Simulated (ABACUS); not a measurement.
# InHg: single-point calculation at one volume of an equation of state (part 1 of 2)

- system: InHg (R-3m, 2 atoms in the cell)
- method: Kohn-Sham DFT of a periodic cell, PBE, PseudoDojo NC SR 0.4.1 PBE standard, no spin polarisation (ABACUS 3.10.1)

The structure derives from an entry of the Crystallography Open Database. It belongs to a series of runs on one base structure; here: volume scaled by 1.02.

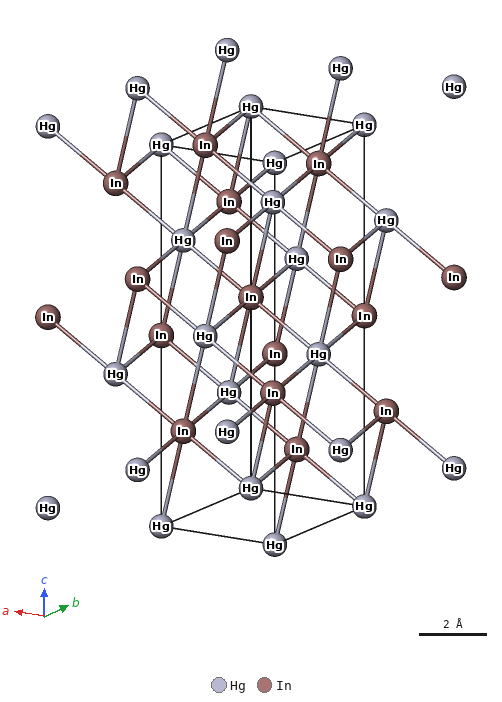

Fig. 1: The structure as given in the input (ball-and-stick view of the cell 3 times as large as that of the calculation, set on its symmetry axes, repeated 2 × 2 × 1, seen at an oblique angle). Near neighbours in the crystal (not all of them lie inside the picture): Hg has 6 In at 3.03 Å; In has 6 Hg at 3.03 Å.

## Input
```
INPUT_PARAMETERS
suffix              InHg
calculation         scf
basis_type          lcao
pseudo_dir          ./
orbital_dir         ./
symmetry            1
dft_functional      pbe
ecutwfc             100
pseudo_rcut         10
nspin               1
nbands              19
ks_solver           genelpa
smearing_method     fd
smearing_sigma      0.00367493
scf_thr             1e-07
scf_nmax            100
mixing_type         broyden
mixing_beta         0.7
cal_force           1
cal_stress          1
out_mul             1
```

## File STRU
```
ATOMIC_SPECIES
Hg 200.5920 Hg.upf
In 114.8180 In.upf

NUMERICAL_ORBITAL
Hg_confined-atom_7au_2s1p1d.orb
In_confined-atom_8au_1s1p1d.orb

LATTICE_CONSTANT
1.8897261246

LATTICE_VECTORS
1.8078943864 1.0437883107 4.3861906864
-1.8078943864 1.0437883107 4.3861906864
0.0000000000 -2.0875766212 4.3861906864

ATOMIC_POSITIONS
Direct

Hg
0.0
1
0.0000000000 0.0000000000 0.0000000000 1 1 1

In
0.0
1
0.5000000000 0.5000000000 0.5000000000 1 1 1
```

## File KPT
```
K_POINTS
0
Gamma
9 9 9 0 0 0
```

Run as:
```bash
OMP_NUM_THREADS=1 mpirun -np 4 abacus > log
```

## What the program printed
```
ABACUS v3.10.1

               Atomic-orbital Based Ab-initio Computation at UStc

 ------------------------------------------------------------------------------------

 READING GENERAL INFORMATION
                           global_out_dir = OUT.InHg/
                           global_in_card = INPUT
                               pseudo_dir = ./
                              orbital_dir = ./
                                    DSIZE = 4
                                    GSIZE = 1

 READING UNITCELL INFORMATION
                                    ntype = 2
                  lattice constant (Bohr) = 1.88973
              lattice constant (Angstrom) = 1

 READING ATOM TYPE 1
                               atom label = Hg
                      L=0, number of zeta = 2
                      L=1, number of zeta = 1
                      L=2, number of zeta = 1
             number of atom for this type = 1

 READING ATOM TYPE 2
                               atom label = In
                      L=0, number of zeta = 1
                      L=1, number of zeta = 1
                      L=2, number of zeta = 1
             number of atom for this type = 1

                        TOTAL ATOM NUMBER = 2
DIRECT COORDINATES
    atom                   x                   y                   z     mag                  vx                  vy                  vz
taud_Hg1            0.0000000000        0.0000000000        0.0000000000  0.0000        0.0000000000        0.0000000000        0.0000000000
taud_In1            0.5000000000        0.5000000000        0.5000000000  0.0000        0.0000000000        0.0000000000        0.0000000000

                          Volume (Bohr^3) = 335.136
                             Volume (A^3) = 49.6619

 Lattice vectors: (Cartesian coordinate: in unit of a_0)
             +1.80789            +1.04379            +4.38619
             -1.80789            +1.04379            +4.38619
                   +0            -2.08758            +4.38619
 Reciprocal vectors: (Cartesian coordinate: in unit of 2 pi/a_0)
            +0.276565           +0.159675          +0.0759961
            -0.276565           +0.159675          +0.0759961
                   +0            -0.31935          +0.0759961
 The esolver type has been set to : ksdft_lcao

                PAO radial cut off (Bohr) = 10

 Read in pseudopotential file is Hg.upf
                     pseudopotential type = NC
          exchange-correlation functional = PBE
                 nonlocal core correction = 1
                        valence electrons = 20
                                     lmax = 3
                           number of zeta = 4
                     number of projectors = 7
                           L of projector = 0
                           L of projector = 0
                           L of projector = 1
                           L of projector = 1
                           L of projector = 2
                           L of projector = 2
                           L of projector = 3
                PAO radial cut off (Bohr) = 10

 Read in pseudopotential file is In.upf
                     pseudopotential type = NC
          exchange-correlation functional = PBE
                 nonlocal core correction = 1
                        valence electrons = 13
                                     lmax = 2
                           number of zeta = 3
                     number of projectors = 6
                           L of projector = 0
                           L of projector = 0
                           L of projector = 1
                           L of projector = 1
                           L of projector = 2
                           L of projector = 2
     initial pseudo atomic orbital number = 19

 SETUP THE ELECTRONS NUMBER
            electron number of element Hg = 20
      total electron number of element Hg = 20
            electron number of element In = 13
      total electron number of element In = 13
            AUTOSET number of electrons:  = 33
                           occupied bands = 17
                                   NLOCAL = 19
                                   NBANDS = 19
                                   NBANDS = 19
                                   NLOCAL = 19

%%%%%%%%%%%%%%%%%%%%%%%%%%%%%%%%%%%%%%%%%%%%%%%%%%%%%%%%%%%%%%%%%%%%%%%%%%%%%%%%%%%%%%%%%%%%%%%%%%%%%%%%%%
 Warning: the number of valence electrons in pseudopotential > 12 for Hg: [Xe] 4f14 5d10 6s2
 Warning: the number of valence electrons in pseudopotential > 3 for In: [Kr] 4d10 5s2 5p1
 Pseudopotentials with additional electrons can yield (more) accurate outcomes, but may be less efficient.
 If you're confident that your chosen pseudopotential is appropriate, you can safely ignore this warning.
%%%%%%%%%%%%%%%%%%%%%%%%%%%%%%%%%%%%%%%%%%%%%%%%%%%%%%%%%%%%%%%%%%%%%%%%%%%%%%%%%%%%%%%%%%%%%%%%%%%%%%%%%%

 SETUP THE PLANE WAVE BASIS
 energy cutoff for charge/potential (unit:Ry) = 400
            fft grid for charge/potential = [ 60, 60, 60 ]
                        fft grid division = [ 3, 3, 3 ]
        big fft grid for charge/potential = [ 20, 20, 20 ]
                                     nbxx = 2000
                                     nrxx = 54000

 SETUP PLANE WAVES FOR CHARGE/POTENTIAL
                    number of plane waves = 45431
                         number of sticks = 1859

 PARALLEL PW FOR CHARGE/POTENTIAL
     PROC   COLUMNS(POT)             PW
        1            464          11358
        2            465          11357
        3            465          11358
        4            465          11358
 --------------- sum -------------------
        4           1859          45431
                            number of |g| = 3110
                                  max |g| = 36.1801
                                  min |g| = 0.0519786

----------- Double Check Mixing Parameters Begin ------------
mixing_type: broyden
mixing_beta: 0.7
mixing_gg0: 1
mixing_gg0_min: 0.1
mixing_ndim: 8
----------- Double Check Mixing Parameters End ------------

 LATTICE VECTORS: (CARTESIAN COORDINATE: IN UNIT OF A0)
             +1.80789            +1.04379            +4.38619
             -1.80789            +1.04379            +4.38619
                   +0            -2.08758            +4.38619
                       right hand lattice = 1
                                   NORM_A = 4.85764
                                   NORM_B = 4.85764
                                   NORM_C = 4.85764
                           ALPHA (DEGREE) = 43.6997
                           BETA  (DEGREE) = 43.6997
                           GAMMA (DEGREE) = 43.6997

 The lattice vectors have been changed (STRU_SIMPLE.cif)

(for optimal symmetric configuration:)
                             BRAVAIS TYPE = 7
                     BRAVAIS LATTICE NAME = 07. Rhombohedral (Trigonal) cell
                                    ibrav = 7
                                    IBRAV = 7
                                  BRAVAIS = TRIGONAL (RHOMBOEDRIC) CELL
                       LATTICE CONSTANT A = 4.85764
                               COS(ALPHA) = 0.722971
Original cell was already a primitive cell.
                        ROTATION MATRICES = 12
              PURE POINT GROUP OPERATIONS = 12
                   SPACE GROUP OPERATIONS = 12
                                       C2 = 3
                                       C3 = 2
                                       C4 = 0
                                       C6 = 0
                                       S1 = 3
                                       S3 = 0
                                       S4 = 0
                                       S6 = 2
                              POINT GROUP = D_3d
                                       C2 = 3
                                       C3 = 2
                                       C4 = 0
                                       C6 = 0
                                       S1 = 3
                                       S3 = 0
                                       S4 = 0
                                       S6 = 2
               POINT GROUP IN SPACE GROUP = D_3d

 SETUP K-POINTS
                                    nspin = 1
                   Input type of k points = Monkhorst-Pack(Gamma)
                                   nkstot = 729
                       right hand lattice = 1
(for reciprocal lattice: )
                             BRAVAIS TYPE = 7
                     BRAVAIS LATTICE NAME = 07. Rhombohedral (Trigonal) cell
                                    ibrav = 7
                       right hand lattice = 1
(for k-lattice: )
                             BRAVAIS TYPE = 7
                     BRAVAIS LATTICE NAME = 07. Rhombohedral (Trigonal) cell
                                    ibrav = 7
                       right hand lattice = 1
                        ROTATION MATRICES = 12
                               nkstot_ibz = 85
K-POINTS REDUCTION ACCORDING TO SYMMETRY
     IBZ    DIRECT_X    DIRECT_Y    DIRECT_Z  WEIGHT  ibz2bz
       1  0.00000000  0.00000000  0.00000000  0.0014       0
       2  0.11111111  0.00000000  0.00000000  0.0082       1
       3  0.22222222  0.00000000  0.00000000  0.0082       2
       4  0.33333333  0.00000000  0.00000000  0.0082       3
       5  0.44444444  0.00000000  0.00000000  0.0082       4
       6  0.11111111  0.11111111  0.00000000  0.0082      10
       7  0.22222222  0.11111111  0.00000000  0.0165      11
       8  0.33333333  0.11111111  0.00000000  0.0165      12
       9  0.44444444  0.11111111  0.00000000  0.0165      13
      10 -0.11111111  0.44444444  0.00000000  0.0165      14
      11 -0.11111111  0.33333333  0.00000000  0.0165      15
      12 -0.11111111  0.22222222  0.00000000  0.0165      16
      13 -0.11111111  0.11111111  0.00000000  0.0082      17
      14  0.22222222  0.22222222  0.00000000  0.0082      20
      15  0.33333333  0.22222222  0.00000000  0.0165      21
      16  0.44444444  0.22222222  0.00000000  0.0165      22
      17 -0.22222222  0.44444444  0.00000000  0.0165      23
      18 -0.22222222  0.33333333  0.00000000  0.0165      24
      19 -0.22222222  0.22222222  0.00000000  0.0082      25
      20  0.33333333  0.33333333  0.00000000  0.0082      30
      21  0.44444444  0.33333333  0.00000000  0.0165      31
      22 -0.33333333  0.44444444  0.00000000  0.0165      32
      23 -0.33333333  0.33333333  0.00000000  0.0082      33
      24  0.44444444  0.44444444  0.00000000  0.0082      40
      25 -0.44444444  0.44444444  0.00000000  0.0082      41
      26  0.11111111  0.11111111  0.11111111  0.0027      91
      27  0.22222222  0.11111111  0.11111111  0.0082      92
      28  0.33333333  0.11111111  0.11111111  0.0082      93
      29  0.11111111  0.11111111  0.44444444  0.0082      94
      30 -0.11111111 -0.11111111  0.44444444  0.0082      95
[... 55 further k points ...]

                               nkstot now = 85
[... K-POINTS DIRECT COORDINATES: 85 rows ...]

           k-point number in this process = 85
       minimum distributed K point number = 85
[... stars of the k points ...]

[... K-POINTS CARTESIAN COORDINATES: 85 rows ...]

[... K-POINTS DIRECT COORDINATES: 85 rows ...]

 SETUP PLANE WAVES FOR WAVE FUNCTIONS
     energy cutoff for wavefunc (unit:Ry) = 100
              fft grid for wave functions = [ 60, 60, 60 ]
                    number of plane waves = 7373
                         number of sticks = 547

 PARALLEL PW FOR WAVE FUNCTIONS
     PROC   COLUMNS(POT)             PW
        1            137           1844
        2            136           1843
        3            137           1843
        4            137           1843
 --------------- sum -------------------
        4            547           7373

 SET NONLOCAL PSEUDOPOTENTIAL PROJECTORS
 SET NONLOCAL PSEUDOPOTENTIAL PROJECTORS
 max number of nonlocal projetors among all species is 7

 -------------------------------------------
 SELF-CONSISTENT
 -------------------------------------------

 SETUP SEARCHING RADIUS FOR PROGRAM TO SEARCH ADJACENT ATOMS
                  longest orb rcut (Bohr) = 8
   longest nonlocal projector rcut (Bohr) = 2.42
                     search radius (Bohr) = 20.8
              searching radius is (Bohr)) = 20.8
         searching radius unit is (Bohr)) = 1.89
                         PeriodicBoundary = 1
                        Radius(unit:lat0) = 11
                                   glayer = [ 5, 5, 5 ]
                             glayer_minus = [ 4, 4, 4 ]

Find the coordinate range of the input atom(unit:lat0).
                                  min_tau = [ -14.5, -16.7, -52.6 ]
                                  max_tau = [ 14.5, 16.7, 59.2 ]
                                BoxNumber = [ 9, 9, 9 ]

 SETUP EXTENDED REAL SPACE GRID FOR GRID INTEGRATION
                          real space grid = [ 60, 60, 60 ]
                 big cell numbers in grid = [ 20, 20, 20 ]
             meshcell numbers in big cell = [ 3, 3, 3 ]
                        extended fft grid = [ 28, 28, 28 ]
                dimension of extened grid = [ 77, 77, 77 ]
                            UnitCellTotal = 125
              Atom number in sub-FFT-grid = 2
    Local orbitals number in sub-FFT-grid = 19
                                ParaV.nnr = 5550
                                 init_chg = atomic

 LCAO ALGORITHM --------------- ION=   1  ELEC=   1--------------------------------

 Density error is 0.0233852628462
```

The PBE equation of state behind this (2 atoms in its input) took 3.9 s on 4 MPI ranks of Intel Xeon Platinum 8581C (Emerald Rapids). The host was shared, so the time is rough.
